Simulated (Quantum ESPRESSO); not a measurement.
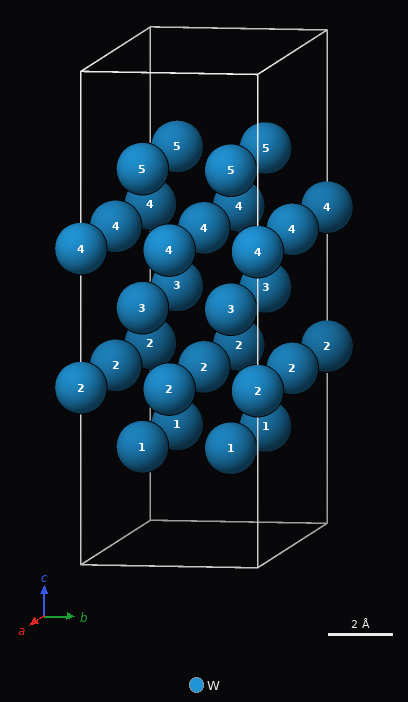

Fig. 1: The structure (spheres-only view of the 2 × 2 repeat of the cell, with the vacuum cut short, seen slightly off an axis; atoms are numbered from 1 in the order of the input). An atom can appear more than once, as a periodic image.

# Run report: W, workfunction calculation (part 1 of 3)

System: W (slab, 5 atoms in the cell).
Method: Kohn-Sham DFT of a periodic cell, PBE, PseudoDojo 0.4.1 SR PBE standard, no spin polarisation (Quantum ESPRESSO 7.5).

The structure derives from an entry of the Crystallography Open Database.

The program's output:
```
This program is part of the open-source Quantum ESPRESSO suite
     for quantum simulation of materials; please cite
         "P. Giannozzi et al., J. Phys.:Condens. Matter 21 395502 (2009);
         "P. Giannozzi et al., J. Phys.:Condens. Matter 29 465901 (2017);
         "P. Giannozzi et al., J. Chem. Phys. 152 154105 (2020);
          URL
     in publications or presentations arising from this work. More details at

     Message from routine setup:
     using ibrav=0 with symmetry is DISCOURAGED, use correct ibrav instead

     K-points division:     npool     =       2
     Subspace diagonalization in iterative solution of the eigenvalue problem:
     a serial algorithm will be used

     G-vector sticks info
     --------------------
     sticks:   dense  smooth     PW     G-vecs:    dense   smooth      PW
     Sum         483     483    159                72101    71725   13189

     Using Slab Decomposition

     bravais-lattice index     =            0
     lattice parameter (alat)  =       8.0000  a.u.
     unit-cell volume          =    1170.4995 (a.u.)^3
     number of atoms/cell      =            5
     number of atomic types    =            1
     number of electrons       =        70.00
     number of Kohn-Sham states=           46
     kinetic-energy cutoff     =      59.0000  Ry
     charge density cutoff     =     237.0000  Ry
     scf convergence threshold =      5.0E-09
     mixing beta               =       0.3000
     number of iterations used =            8  local-TF  mixing
     Exchange-correlation= PBE
                           (   1   4   3   4   0   0   0)

     celldm(1)=   8.000000  celldm(2)=   0.000000  celldm(3)=   0.000000
     celldm(4)=   0.000000  celldm(5)=   0.000000  celldm(6)=   0.000000

     crystal axes: (cart. coord. in units of alat)
               a(1) = (   0.653516   0.000000   0.000000 )
               a(2) = (  -0.217839   0.616140  -0.000000 )
               a(3) = (   0.000000   0.000000   5.677610 )

     reciprocal axes: (cart. coord. in units 2 pi/alat)
               b(1) = (  1.530185  0.541002 -0.000000 )
               b(2) = (  0.000000  1.623007  0.000000 )
               b(3) = ( -0.000000  0.000000  0.176130 )

     PseudoPot. # 1 for W  read from file:
     W.upf
     Pseudo is Norm-conserving + core correction, Zval = 14.0
     Generated using ONCVPSP code by D. R. Hamann
     Using radial grid of 1396 points,  8 beta functions with:
                l(1) =   0
                l(2) =   0
                l(3) =   1
                l(4) =   1
                l(5) =   2
                l(6) =   2
                l(7) =   3
                l(8) =   3

     atomic species   valence    mass     pseudopotential
     W                14.00   183.84000     W ( 1.00)

      4 Sym. Ops., with inversion, found

   Cartesian axes

     site n.     atom                  positions (alat units)
         1        W      tau(   1) = (   0.2178386   0.3080702   1.7716182  )
         2        W      tau(   2) = (   0.0000000   0.0000000   2.3052115  )
         3        W      tau(   3) = (   0.2178386   0.3080702   2.8388048  )
         4        W      tau(   4) = (   0.0000000   0.0000000   3.3723981  )
         5        W      tau(   5) = (   0.2178386   0.3080702   3.9059915  )

     number of k points=    52  Fermi-Dirac smearing, width (Ry)=  0.0037
                       cart. coord. in units 2pi/alat
        k(    1) = (   0.0000000   0.0000000   0.0000000), wk =   0.0200000
        k(    2) = (   0.0000000   0.1623007   0.0000000), wk =   0.0400000
        k(    3) = (   0.0000000   0.3246013   0.0000000), wk =   0.0400000
        k(    4) = (   0.0000000   0.4869020   0.0000000), wk =   0.0400000
        k(    5) = (   0.0000000   0.6492026   0.0000000), wk =   0.0400000
        k(    6) = (   0.0000000  -0.8115033   0.0000000), wk =   0.0200000
        k(    7) = (   0.1530185   0.0541002   0.0000000), wk =   0.0400000
        k(    8) = (   0.1530185   0.2164009   0.0000000), wk =   0.0400000
        k(    9) = (   0.1530185   0.3787015   0.0000000), wk =   0.0400000
        k(   10) = (   0.1530185   0.5410022   0.0000000), wk =   0.0400000
        k(   11) = (   0.1530185   0.7033028   0.0000000), wk =   0.0400000
        k(   12) = (   0.1530185  -0.7574030   0.0000000), wk =   0.0400000
        k(   13) = (   0.1530185  -0.5951024   0.0000000), wk =   0.0400000
        k(   14) = (   0.1530185  -0.4328017   0.0000000), wk =   0.0400000
        k(   15) = (   0.1530185  -0.2705011   0.0000000), wk =   0.0400000
        k(   16) = (   0.1530185  -0.1082004   0.0000000), wk =   0.0400000
        k(   17) = (   0.3060370   0.1082004   0.0000000), wk =   0.0400000
        k(   18) = (   0.3060370   0.2705011   0.0000000), wk =   0.0400000
        k(   19) = (   0.3060370   0.4328017   0.0000000), wk =   0.0400000
        k(   20) = (   0.3060370   0.5951024   0.0000000), wk =   0.0400000
        k(   21) = (   0.3060370   0.7574030   0.0000000), wk =   0.0400000
        k(   22) = (   0.3060370  -0.7033028   0.0000000), wk =   0.0400000
        k(   23) = (   0.3060370  -0.5410022   0.0000000), wk =   0.0400000
        k(   24) = (   0.3060370  -0.3787015   0.0000000), wk =   0.0400000
        k(   25) = (   0.3060370  -0.2164009   0.0000000), wk =   0.0400000
        k(   26) = (   0.3060370  -0.0541002   0.0000000), wk =   0.0400000
        k(   27) = (   0.4590556   0.1623007   0.0000000), wk =   0.0400000
        k(   28) = (   0.4590556   0.3246013   0.0000000), wk =   0.0400000
        k(   29) = (   0.4590556   0.4869020   0.0000000), wk =   0.0400000
        k(   30) = (   0.4590556   0.6492026   0.0000000), wk =   0.0400000
        k(   31) = (   0.4590556   0.8115033   0.0000000), wk =   0.0400000
        k(   32) = (   0.4590556  -0.6492026   0.0000000), wk =   0.0400000
        k(   33) = (   0.4590556  -0.4869020   0.0000000), wk =   0.0400000
        k(   34) = (   0.4590556  -0.3246013   0.0000000), wk =   0.0400000
        k(   35) = (   0.4590556  -0.1623007   0.0000000), wk =   0.0400000
        k(   36) = (   0.4590556   0.0000000   0.0000000), wk =   0.0400000
        k(   37) = (   0.6120741   0.2164009   0.0000000), wk =   0.0400000
        k(   38) = (   0.6120741   0.3787015   0.0000000), wk =   0.0400000
        k(   39) = (   0.6120741   0.5410022   0.0000000), wk =   0.0400000
        k(   40) = (   0.6120741   0.7033028   0.0000000), wk =   0.0400000
        k(   41) = (   0.6120741   0.8656035   0.0000000), wk =   0.0400000
        k(   42) = (   0.6120741  -0.5951024   0.0000000), wk =   0.0400000
        k(   43) = (   0.6120741  -0.4328017   0.0000000), wk =   0.0400000
        k(   44) = (   0.6120741  -0.2705011   0.0000000), wk =   0.0400000
        k(   45) = (   0.6120741  -0.1082004   0.0000000), wk =   0.0400000
        k(   46) = (   0.6120741   0.0541002   0.0000000), wk =   0.0400000
        k(   47) = (  -0.7650926  -0.2705011   0.0000000), wk =   0.0200000
        k(   48) = (  -0.7650926  -0.1082004   0.0000000), wk =   0.0400000
        k(   49) = (  -0.7650926   0.0541002   0.0000000), wk =   0.0400000
        k(   50) = (  -0.7650926   0.2164009   0.0000000), wk =   0.0400000
        k(   51) = (  -0.7650926   0.3787015   0.0000000), wk =   0.0400000
        k(   52) = (  -0.7650926  -1.0820043   0.0000000), wk =   0.0200000

     Dense  grid:    72101 G-vectors     FFT dimensions: (  25,  25, 225)

     Smooth grid:    71725 G-vectors     FFT dimensions: (  25,  25, 225)

     Initial potential from superposition of free atoms

     starting charge      69.9974, renormalised to      70.0000

     negative rho (up, down):  5.417E-05 0.000E+00
     Starting wfcs are   50 randomized atomic wfcs

     Self-consistent Calculation

     iteration #  1     ecut=    59.00 Ry     beta= 0.30
     Davidson diagonalization with overlap
     ethr =  1.00E-02,  avg # of iterations =  2.8

     total energy              =    -758.35093598 Ry
     estimated scf accuracy    <       1.00892285 Ry

     iteration #  2     ecut=    59.00 Ry     beta= 0.30
     Davidson diagonalization with overlap
     ethr =  1.44E-03,  avg # of iterations =  1.5

     total energy              =    -758.28876241 Ry
     estimated scf accuracy    <       0.50761374 Ry

     iteration #  3     ecut=    59.00 Ry     beta= 0.30
     Davidson diagonalization with overlap
     ethr =  7.25E-04,  avg # of iterations =  2.1

     total energy              =    -758.29677441 Ry
     estimated scf accuracy    <       0.05362592 Ry

     iteration #  4     ecut=    59.00 Ry     beta= 0.30
     Davidson diagonalization with overlap
     ethr =  7.66E-05,  avg # of iterations =  6.3

     total energy              =    -758.30327275 Ry
     estimated scf accuracy    <       0.00791224 Ry

     iteration #  5     ecut=    59.00 Ry     beta= 0.30
     Davidson diagonalization with overlap
     ethr =  1.13E-05,  avg # of iterations =  4.2

     total energy              =    -758.30379956 Ry
     estimated scf accuracy    <       0.00804887 Ry

     iteration #  6     ecut=    59.00 Ry     beta= 0.30
     Davidson diagonalization with overlap
     ethr =  1.13E-05,  avg # of iterations =  1.0

     total energy              =    -758.30269383 Ry
     estimated scf accuracy    <       0.00713687 Ry

     iteration #  7     ecut=    59.00 Ry     beta= 0.30
     Davidson diagonalization with overlap
     ethr =  1.02E-05,  avg # of iterations =  1.9

     total energy              =    -758.30244702 Ry
     estimated scf accuracy    <       0.00325849 Ry

     iteration #  8     ecut=    59.00 Ry     beta= 0.30
     Davidson diagonalization with overlap
     ethr =  4.65E-06,  avg # of iterations =  2.0

     negative rho (up, down):  8.863E-06 0.000E+00

     total energy              =    -758.30215001 Ry
     estimated scf accuracy    <       0.00222353 Ry

     iteration #  9     ecut=    59.00 Ry     beta= 0.30
     Davidson diagonalization with overlap
     ethr =  3.18E-06,  avg # of iterations =  2.9

     negative rho (up, down):  2.247E-03 0.000E+00

     total energy              =    -758.30250676 Ry
     estimated scf accuracy    <       0.00050183 Ry

     iteration # 10     ecut=    59.00 Ry     beta= 0.30
     Davidson diagonalization with overlap
     ethr =  7.17E-07,  avg # of iterations =  4.5

     negative rho (up, down):  2.173E-03 0.000E+00

     total energy              =    -758.30245688 Ry
     estimated scf accuracy    <       0.00103502 Ry

     iteration # 11     ecut=    59.00 Ry     beta= 0.30
     Davidson diagonalization with overlap
     ethr =  7.17E-07,  avg # of iterations =  2.0

     negative rho (up, down):  4.605E-04 0.000E+00

     total energy              =    -758.30250904 Ry
     estimated scf accuracy    <       0.00020461 Ry

     iteration # 12     ecut=    59.00 Ry     beta= 0.30
     Davidson diagonalization with overlap
     ethr =  2.92E-07,  avg # of iterations =  2.3

     negative rho (up, down):  2.022E-04 0.000E+00

     total energy              =    -758.30252827 Ry
     estimated scf accuracy    <       0.00002228 Ry

     iteration # 13     ecut=    59.00 Ry     beta= 0.30
     Davidson diagonalization with overlap
     ethr =  3.18E-08,  avg # of iterations =  2.6

     negative rho (up, down):  6.233E-06 0.000E+00

     total energy              =    -758.30253123 Ry
     estimated scf accuracy    <       0.00000216 Ry

     iteration # 14     ecut=    59.00 Ry     beta= 0.30
     Davidson diagonalization with overlap
     ethr =  3.09E-09,  avg # of iterations =  3.8

     total energy              =    -758.30253528 Ry
     estimated scf accuracy    <       0.00000067 Ry

     iteration # 15     ecut=    59.00 Ry     beta= 0.30
     Davidson diagonalization with overlap
     ethr =  9.64E-10,  avg # of iterations =  2.9

     total energy              =    -758.30253588 Ry
     estimated scf accuracy    <       0.00000005 Ry

     iteration # 16     ecut=    59.00 Ry     beta= 0.30
     Davidson diagonalization with overlap
     ethr =  7.13E-11,  avg # of iterations =  4.5

     total energy              =    -758.30253598 Ry
     estimated scf accuracy    <       0.00000002 Ry

     iteration # 17     ecut=    59.00 Ry     beta= 0.30
     Davidson diagonalization with overlap
     ethr =  2.56E-11,  avg # of iterations =  2.1

     End of self-consistent calculation

          k = 0.0000 0.0000 0.0000 (  9051 PWs)   bands (ev):

   -66.5711 -66.5430 -66.4819 -66.3215 -66.3213 -31.2470 -31.0136 -30.7069
   -30.5275 -30.4247 -30.4239 -30.2619 -30.2279 -30.2204 -30.2202 -30.1937
   -30.0453 -30.0404 -29.8860 -29.8859  -1.4491  -0.3665   0.9224   1.7184
     1.7362   4.3611   4.8507   5.5211   6.0604   6.1022   6.2897   6.3866
     6.5041   6.5055   6.8560   7.5753   7.9479   8.2567   9.2911   9.4234
     9.5412   9.6257   9.8663   9.9539  10.0007  10.0155

          k = 0.0000 0.1623 0.0000 (  9015 PWs)   bands (ev):

   -66.5634 -66.5370 -66.4779 -66.3163 -66.3161 -31.2176 -31.0065 -30.7385
   -30.5562 -30.4784 -30.4281 -30.2819 -30.2662 -30.2558 -30.2530 -30.2223
   -30.0873 -30.0774 -29.9239 -29.9238  -1.1118  -0.0511   1.2384   2.0569
     2.0800   4.4313   4.8926   5.5448   5.7742   5.9420   6.1270   6.2333
     6.2977   6.7285   7.1188   7.2306   7.7389   8.2823   9.0693   9.1710
     9.5288   9.5618   9.7858   9.9041  10.1202  10.1701

          k = 0.0000 0.3246 0.0000 (  9017 PWs)   bands (ev):

   -66.5426 -66.5212 -66.4681 -66.3028 -66.3027 -31.1400 -31.0089 -30.8490
   -30.6860 -30.6160 -30.4681 -30.3937 -30.3771 -30.3178 -30.2993 -30.2408
   -30.2134 -30.1851 -29.9638 -29.9617  -0.2015   0.7412   1.9485   2.8636
     2.8817   4.5525   4.8877   5.2727   5.4023   5.5884   5.7765   5.9497
     6.0908   6.4978   6.6495   7.7586   7.9838   9.0017   9.0379   9.1185
     9.2978   9.5300   9.8458  10.0429  10.1596  10.5061

          k = 0.0000 0.4869 0.0000 (  8982 PWs)   bands (ev):

   -66.5153 -66.5016 -66.4574 -66.2861 -66.2861 -31.1110 -31.0915 -30.9606
   -30.9286 -30.7223 -30.5736 -30.5422 -30.5195 -30.3935 -30.3352 -30.3233
   -30.2515 -30.2108 -29.9782 -29.9759   0.9681   1.5281   2.3478   3.2031
     3.4806   4.6958   4.7450   4.9566   5.2034   5.4714   5.6883   5.7286
     5.9275   6.5542   6.5577   8.9998   9.0239   9.1228   9.4688   9.5037
     9.7992  10.0658  10.2636  10.2750  10.5394  10.5682

          k = 0.0000 0.6492 0.0000 (  8927 PWs)   bands (ev):
```

Run time: the Quantum ESPRESSO run behind this took 5.5 min of wall time on 2 MPI ranks of Arm Neoverse V1. The host was shared with other jobs.
